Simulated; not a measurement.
# Fe₃Ge: which moments are parallel?

Fe₃Ge, hexagonal, space group P6₃/mmc (No. 194). Collinear spins, PBEsol. Red arrows stand for moments up, blue ones for moments down; the arrows' direction in space is only a way to draw them. Other atoms are drawn small. Thin lines mark a cell that repeats in the calculation.

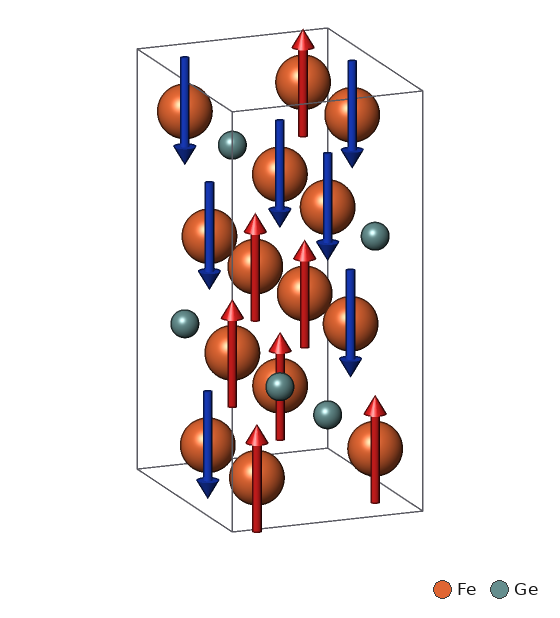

The Fe atoms carry 1.73 to 1.84 μB each, as the program attributes them to the atoms. Counted once each, as many moments point up as down, so the order is antiferromagnetic; the picture shows some atoms more than once. One run doesn't tell whether another order has a lower energy.

Run time: 3.2 min on 8 threads of Arm Neoverse V2, shared host (SCF, PBEsol, spin-polarised, Fe3Ge, 16 atoms, k-mesh 8×4×10, cutoff 420 eV).
